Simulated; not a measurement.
# Atoms in TlSbTe₂

TlSbTe₂ (space group R3̄m, No. 166), with a = 4.418 Å and c = 22.784 Å. The picture shows the structure after relaxing cell and atoms with PBEsol.

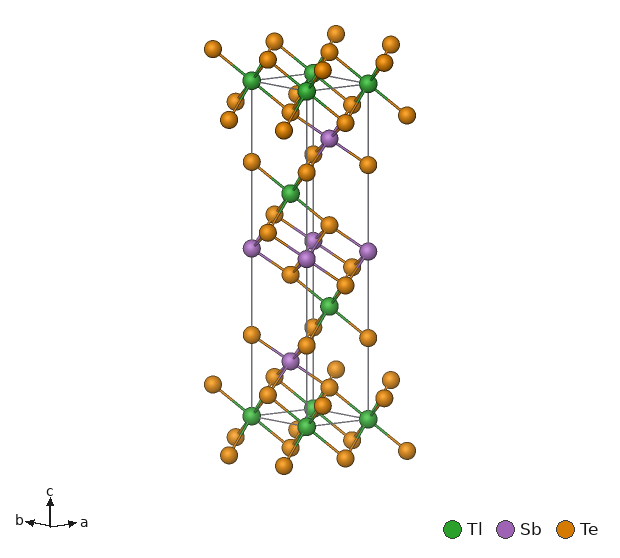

The frame is the conventional cell. Atoms beyond the cell are drawn where they complete the neighbours of those inside.

## Read from the plot

1. How many Te atoms surround each Tl, and how are they arranged?
2. And seen from Sb: to which atoms is it bound?

## Answers

1. Six Te, at the corners of a distorted octahedron, 3.29 Å away.
2. To six Te.

The run (cell relaxation, PBEsol, spin-orbit, TlSbTe2, 4 atoms, k-mesh 9×9×9, cutoff 420 eV) took 3.2 min on 4 threads of Arm Neoverse V2, shared host.
